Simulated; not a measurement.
# The complex V_O-Zn_Al in Al2O3 (R-3c) at charge +2, part 2 of 2

How does the lattice of Al2O3 (R-3c) respond to V_O-Zn_Al at charge +2, and which states lie at the filling edge? The model is a cell of 80 host atoms with 1 site emptied and Zn put on another atom's site.

Plane-wave PAW DFT, PBEsol; relaxation and single points of a defect supercell at fixed charge in a uniform background.

So far: Starting point; Relaxing the atoms, PBEsol.

## Step 2: Relaxing the atoms, PBEsol (continued)

Level of this step: plane-wave PAW DFT, PBEsol; relaxation of all atoms of a defect supercell at fixed charge in a uniform background; PAW set soft_1.

The steps of the relaxation:

```csv
step,energy less that of the first step (eV),largest force component (eV/Å)
1,0.0000,3.1249
2,-2.6436,1.7650
3,-3.9063,0.5519
4,-3.9927,0.1343
5,-4.0015,0.0560
6,-4.0030,0.0227
7,-4.0035,0.0086
```

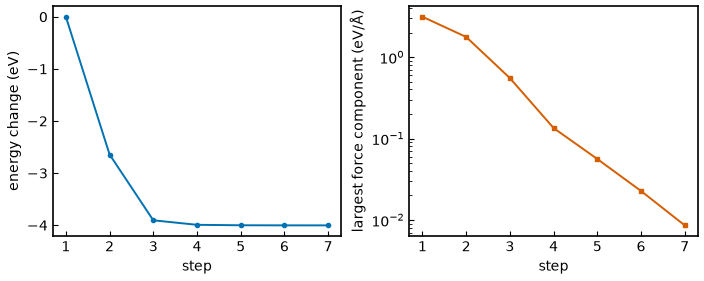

Energy and largest force along the relaxation.

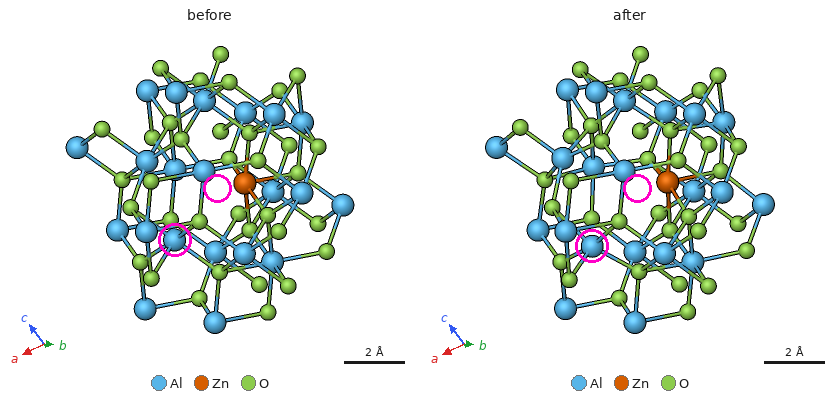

Before and after: the atoms that start within 5 Å of the centre. Al41, which moves most, is ringed if it is among them. A ring with no atom in it marks the empty centre.

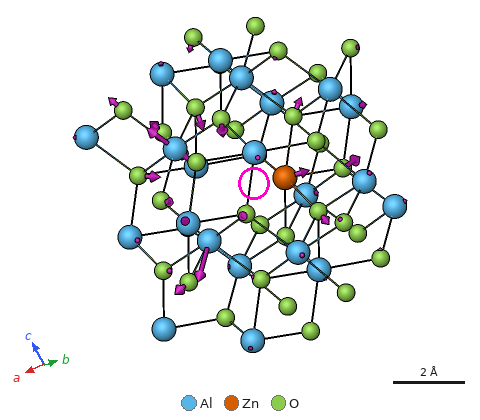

Displacements in the relaxation from the typed sites near the centre, exaggerated, the mean shift taken out; the longest in the cell stands for 0.28 Å. A ring marks the centre wherever it is empty.

The atoms that moved most (Å, from the sites as typed, ahead of the random displacement, the mean shift of all atoms taken out):

| atom | dx | dy | dz | length |
| --- | --- | --- | --- | --- |
| Al41 | 0.099 | 0.216 | 0.143 | 0.277 |
| Al52 | 0.072 | -0.131 | -0.120 | 0.192 |
| Al53 | 0.076 | -0.109 | 0.121 | 0.180 |
| O25 | -0.077 | -0.051 | -0.113 | 0.146 |
| O16 | 0.003 | 0.107 | -0.018 | 0.109 |
| O79 | -0.094 | 0.046 | 0.016 | 0.106 |
| O56 | 0.029 | 0.059 | -0.077 | 0.101 |
| O7 | 0.065 | 0.045 | 0.063 | 0.101 |

The largest force component ends at 0.0086 eV/Å, within the tolerance of 0.02 eV/Å. The energy fell by 4.00 eV, counted from the randomly displaced start.

The atoms nearest to the centre after the run:

| atom | distance (Å) |
| --- | --- |
| Zn2 | 1.033 |
| O18 | 2.144 |
| O47 | 2.213 |
| O26 | 2.312 |
| O20 | 2.318 |
| Al52 | 2.410 |
| O16 | 2.641 |
| Al41 | 2.726 |

## Step 3: Single point on the relaxed structure

The relaxed structure is kept and the sampling changed to a 2×2×2 shifted mesh. This run also reports how far each state near the gap is spread, and the spin density at the nuclei.

The sampling is now a 2×2×2 shifted mesh.

qp2_M1.point/input.yaml reads:

```yaml
crystal:
  checkpoint: "../qp2_M1.relax_smeared.run"
  host: checkpoint
total_charge: 2
basis:
  ecutwfc: 420
  xc_grid: 2
hamiltonian:
  xc: pbesol
  pseudopotentials: { kind: paw, paw: { folder: soft_1 }, xc_functional: pbe }
kpoints:
  mp_grid: { grid: [2, 2, 2], shift: [0.5, 0.5, 0.5] }
magnetization:
  spin_polarized: true
  initial_magnetization: 1
  spin_locking: { lock_magnetization: hard }
scf:
  occupations: { method: fermi_dirac, width: 0.01 }
  max_iter: 60
output:
  forces: true
  eigenvalues: true
  charged_corrections:
    epsilon: [3.29, 3.29, 3.26]
    static_epsilon: [9.66, 9.66, 11.75]
    defect_position: [0.525512, 0.35197, 0.449054]
  eigenstates: { localisation: true }
  populations: true
  efg: {}
checkpoint:
  read: "../qp2_M1.relax_smeared.run"
  write: "../qp2_M1.point.run"
  compress: false
  write_wavefunctions: false
  write_every: 100000
```

Launch:

```console
$ dft run input.yaml --threads 4 --pin off --max-ram 7536MiB --backend cpu --events-out ev --progress --plain --runs-dir out
```

Numbers of over 12 decimals in the logs are rounded to 6 here.

Output:

```text
[...]
crystal.checkpoint: the structure is that of <dir>, a `relax` run, at its step 7: its result, under pbesol at a charge of 2 e; 79 atoms read, 0 with a starting moment; crystal.structure_sha256 for this input is
[...]
Crystal: 79 atoms, lattice volume = 684.717 Å³
Basis set: ecut = 420 eV, 13355 PW (Γ), exchange–correlation on 144×144×144 points (8 copies of the dense FFT grid, shifted against one another)
Bands: 272, of which v1, the nominal top of the filled ones, is band 193 counted from 1 (192 counted from 0)
Symmetry: 1 space group operations
[...]
k-points: 4 of 8 (time reversal used)
[...]
Stability of the state it starts from, as read at its close in the collinear treatment: not read negative (Ritz values of 1 − χ₀K, real part plus size of imaginary part, from 1.0 to 1.3, by its mixing steps under no symmetry); [...]
Starting moments: Σ|m| = 1 μB on 79 of 79 sites; this step starts from the density that it was given
[...]
iter 1 solved again at ethr=9.44e-7 eV; its pass at ethr=3.10e-3 eV (dr2=3.63e-3 eV) is discarded
[...]
SCF iter   9: F=-46037.723066 eV  HF=-46037.723066 eV  |F-HF|=8.09e-9  |Δ(HF+E_count)|=   1.37e-8  Δρ=9.73e-7 (↑6.43e-7 ↓9.73e-7)  dr2=1.42e-8  dr2_m=6.27e-10  M=1.000 μB ∫|m|=1.114 μB  ethr=8.08e-12  ⟨swp⟩=3.0  Hψ=4898  notcnv=0
SCF 1 converged in 9 iterations: F = -46037.723066 eV  dr2 = 1.42e-8
[...]
SCF converged after 9 iterations
[...]
Magnetization: 1.0000 μB (193.0000 up, 192.0000 down)
Absolute magnetization: 1.1132 μB (∫|ρ↑−ρ↓|, with the PAW one-centre terms)
[...]
Per-site moments (μB) at R_I (Å): [(-0.000572518, 0.763237), (0.142598, 0.783950), (-9.46297262406666e-5, 0.763312), [... 76 left out ...]
Free energy (F): -46037.723066 eV
[...]
Internal energy: -46037.723060 eV  (E = F + TS)
E sigma→0 (E₀):  -46037.723063 eV
Entropy (-TS):   -0.000006 eV (-0.000 meV/atom)
Fermi energy:    7.606441 (↑ 9.262331, ↓ 7.605844) eV
[...]
--- Forces (eV/Å), atoms counted from 1 ---
  atom   1  Al    -0.01080583    -0.00190392    -0.00834193
  atom   2  Zn     0.01170919    -0.00071425     0.01586386
  [... 13 atoms left out ...]
  atom  16  O      0.00116006     0.00011870    -0.00269486
  [... 1 atom left out ...]
  atom  18  O      0.00340289     0.00311290     0.00142449
  [... 1 atom left out ...]
  atom  20  O      0.01055036     0.02453575    -0.00365825
  [... 5 atoms left out ...]
  atom  26  O      0.01961093    -0.02925351    -0.01575733
  [... 14 atoms left out ...]
  atom  41  Al    -0.01371732    -0.02951163    -0.00432278
  [... 5 atoms left out ...]
  atom  47  O     -0.00884265     0.02600029     0.01148593
  [... 4 atoms left out ...]
  atom  52  Al    -0.00528373     0.02045817     0.03167261
  atom  53  Al    -0.00500210     0.00549159    -0.01190194
  [... 2 atoms left out ...]
  atom  56  O     -0.01598214    -0.02161703     0.01445172
  [... 23 atoms left out ...]
  max |Σ_I F_I| component: 1.53e-5 eV/Å
--- PAW observables at the nuclei: V_zz in 10²¹ V/m², potentials from the cell's mean, atoms counted from 1 ---
  [... 2 lines on atoms farther from the defect left out ...]
  atom   2  Zn V_zz =    +3.426277   η = 0.4249   by run symmetry: allowed
            electrostatic potential = -3944.079638 V   contact ρ = 169683.444439 e/Å³   contact ρ_s (e/Å³): all electrons -1.305054, valence -1.015431
  [... 26 lines on atoms farther from the defect left out ...]
  atom  16  O  V_zz =    -4.457585   η = 0.4019   by run symmetry: allowed
[...]
atom  18  O  V_zz =    -6.463481   η = 0.9199   by run symmetry: allowed
[...]
atom  20  O  V_zz =    +7.456736   η = 0.6457   by run symmetry: allowed
[...]
atom  26  O  V_zz =    +7.094160   η = 0.6544   by run symmetry: allowed
[...]
atom  41  Al V_zz =    +2.967189   η = 0.1978   by run symmetry: allowed
[...]
atom  47  O  V_zz =    +5.650900   η = 0.6320   by run symmetry: allowed
[...]
atom  52  Al V_zz =    +1.721985   η = 0.5985   by run symmetry: allowed
[...]
atom  53  Al V_zz =    +1.919957   η = 0.4453   by run symmetry: allowed
[...]
atom  56  O  V_zz =    -3.017129   η = 0.8154   by run symmetry: allowed
[...]
F Makov-Payne    = n/a  (the rows are of the electrons' constant alone; dft place-levels tells what screens the charge)
[...]
--- Band table (eV; the first three rows and the last of 8) ---
[...]
[... further k-points left out ...]
--- Löwdin populations: 79 sites ---
  site symbol       q [e]    m [muB]
     0     Al      1.7609    -0.0039
     1     Zn     10.3659     0.0842
  [... 13 atoms left out ...]
    15      O      6.7510     0.0000
  [... 1 atom left out ...]
    17      O      6.7557     0.1580
  [... 1 atom left out ...]
    19      O      6.7756     0.1793
  [... 5 atoms left out ...]
    25      O      6.7830     0.1620
  [... 14 atoms left out ...]
    40     Al      1.7246    -0.0011
  [... 5 atoms left out ...]
    46      O      6.7592     0.1703
  [... 4 atoms left out ...]
    51     Al      1.7345    -0.0037
    52     Al      1.7144    -0.0005
  [... 2 atoms left out ...]
    55      O      6.7629     0.0069
  [... 23 atoms left out ...]
  spilling = 0.007789 (of n_electrons = 385.000000)
```

It took 2.5 min on 4 threads of Arm Neoverse V1, shared host; peak memory 4 GiB.

Under PBEsol at a 2×2×2 shifted mesh the largest force component on this structure is 0.06 eV/Å.

From eigenstates.tsv, first k-point; energies on the run's zero. The participation number counts the atoms that a state is spread over, of 79; bands count from 0.

| spin | band | energy (eV) | occupation | participation | largest share on | share |
| --- | --- | --- | --- | --- | --- | --- |
| down | 186 | 7.198 | 1.00 | 32.1 | O28 | 0.08 |
| down | 187 | 7.236 | 1.00 | 29.6 | O35 | 0.09 |
| down | 188 | 7.255 | 1.00 | 30.2 | O69 | 0.07 |
| down | 189 | 7.333 | 1.00 | 33.8 | O25 | 0.07 |
| down | 190 | 7.402 | 1.00 | 43.3 | O27 | 0.04 |
| down | 191 | 7.510 | 1.00 | 8.6 | O25 | 0.29 |
| down | 192 | 7.746 | 0.00 | 10.2 | Zn2 | 0.14 |
| down | 193 | 11.059 | 0.00 | 11.4 | Zn2 | 0.20 |
| down | 194 | 14.021 | 0.00 | 74.1 | Zn2 | 0.03 |
| down | 195 | 14.728 | 0.00 | 10.6 | Zn2 | 0.21 |
| down | 196 | 15.255 | 0.00 | 26.4 | Al52 | 0.10 |
| up | 187 | 7.215 | 1.00 | 31.7 | O27 | 0.08 |
| up | 188 | 7.233 | 1.00 | 30.1 | O66 | 0.07 |
| up | 189 | 7.293 | 1.00 | 34.0 | O25 | 0.07 |
| up | 190 | 7.378 | 1.00 | 43.9 | O27 | 0.04 |
| up | 191 | 7.422 | 1.00 | 26.6 | O20 | 0.08 |
| up | 192 | 7.486 | 1.00 | 9.9 | O25 | 0.26 |
| up | 193 | 11.031 | 0.00 | 11.1 | Zn2 | 0.20 |
| up | 194 | 14.010 | 0.00 | 73.8 | Zn2 | 0.03 |
| up | 195 | 14.683 | 0.00 | 10.3 | Zn2 | 0.22 |
| up | 196 | 15.238 | 0.00 | 25.7 | Al52 | 0.11 |
| up | 197 | 15.337 | 0.00 | 33.4 | Al41 | 0.09 |

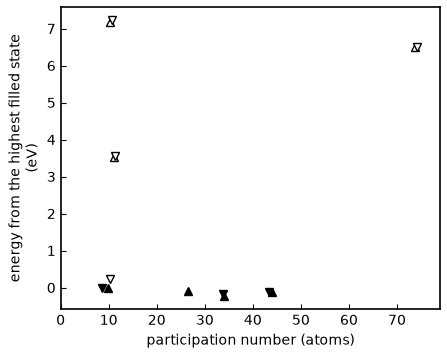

States next to the filling edge at the first k-point: energy against spread. Filled marks are occupied, open marks empty; triangles up and down are the spins.

Under PBEsol at the first k-point of a 2×2×2 shifted mesh, the highest filled state is spin down, spread over 9 of 79 atoms, and the lowest empty one, 0.24 eV above it, is spin down, spread over 10 of 79 atoms.

Valence electrons by atom (Löwdin), nearest atoms first, with the excess over far atoms of the same element, which can also hold differences between inequivalent host sites (the log counts sites from 0):

```csv
atom,distance from the centre (Å),electrons,excess
Zn2,1.03,10.366,-
O18,2.14,6.756,-0.007
O47,2.21,6.759,-0.004
O26,2.31,6.783,0.020
O20,2.32,6.776,0.013
Al52,2.41,1.735,0.007
O16,2.64,6.751,-0.012
Al41,2.73,1.725,-0.003
```

The largest moments in the atoms' spheres: Zn2 0.14, O20 0.14, O47 0.14, O26 0.13, O18 0.13, O40 0.03 μB.

Isotropic hyperfine couplings from the contact spin densities (Fermi contact term with core polarisation, no dipolar part), the largest:

```
atom  isotope  distance from the centre (Å)  contact spin density (e/Å³)  A (MHz)
 Zn2     67Zn                          1.03                        -1.31    -54.2
 O47      17O                          2.21                        0.190    -17.1
 O18      17O                          2.14                        0.187    -16.8
 O26      17O                          2.31                        0.164    -14.8
 O20      17O                          2.32                        0.145    -13.1
Al62     27Al                          3.09                      -0.0512     -8.9
Al11     27Al                          3.08                      -0.0312     -5.4
Al14     27Al                          3.86                      -0.0312     -5.4
 Al1     27Al                          3.21                      -0.0282     -4.9
Al34     27Al                          3.91                      -0.0261     -4.5
```

From the caveats of place-levels on the PBEsol run of this state at a 2×2×2 shifted mesh, each cut to its opening words:

- charge +2 (1 μB): it parts from the run at its places by a charge that spreads by about 1.4 Å along one vector (1.4 Å or more is wide), by its potential at epsilon [3.29, 3.29, [...]
- charge +2 (1 μB): a band-filling correction moves a carrier to the host's band edge, which changes its energy by -0.195 eV
- charge +2 (1 μB): its displacements don't fall off away from the defect: farther atoms stand 0.03 Å off the host's places

## Step 4: What came out

```yaml
charge: +2
total_moment: 1.00 μB, locked in the input
energy_gained_in_the_first_finished_relaxation_of_this_state_as_set_up: 4.00 eV, from the randomly displaced start
largest_displacement_from_the_ideal_sites: 0.28 Å
atoms_nearest_to_the_centre: Zn 1.03, O 2.14, O 2.21, O 2.31, O 2.32, Al 2.41 Å
highest_filled_state_at_the_first_k_point: spin down, spread over 9 of 79 atoms
lowest_empty_state_at_the_first_k_point: 0.24 eV above it, spin down, spread over 10 of 79 atoms
largest_moment_in_an_atom_s_sphere: 0.14 μB on Zn2; 2 others come within a tenth of that
```

In words: At charge +2 the cell relaxes by 4.00 eV from its start (a figure that depends in part on that start) in its first finished relaxation; after the last one (PBEsol) atoms stand up to 0.28 Å from the ideal sites; at the first k-point the highest filled state is spread over 9 of 79 atoms and the lowest empty one lies 0.24 eV above it. place-levels (PBEsol) holds charge +2 at 1 μB, and puts (+2/+1) at 0.00 eV (with band filling) above the valence top, with a gap of 6.04 eV. The energy fell by 4.003 eV from the randomly displaced start; against the sites as typed, Al41 ends farthest off, by 0.28 Å, once the mean shift is taken out. Against a neutral run at the same places, place-levels reads the difference in charge as wide (1.41 Å where it is widest against the cell, wide from 1.36 Å); the carrier so read can be that of either run. Under PBEsol at a 2×2×2 shifted mesh, the place-levels run that reads this state adds a band-filling term of -0.19 eV, which it does where it finds carriers beyond a band edge of the host. Under PBEsol the spin or a carrier reads as spread out; as far as it is, those hyperfine couplings shrink as the cell grows and aren't those of a centre alone. Fixed occupations did not converge here, and a width of 0.01 eV did. What this leaves open: PBEsol makes the gap too small and tends to spread out bound carriers.

[Logs are printed without paths, hosts, clocks, repeated set-up lines and the standing remarks that a program may print on its own settings, such as how far it seeks lower states.]

[Hosts, paths, dates, database ids (printed as entryN), source tags and the programs' standing remarks are cut or masked in the printed files.]

[A defect's name tells the site on which it was built; relaxed atoms can leave that site.]

[For some hosts the program warned that the k-mesh of the response run may be too coarse for force constants and the static dielectric constant; such warnings are not shown here.]
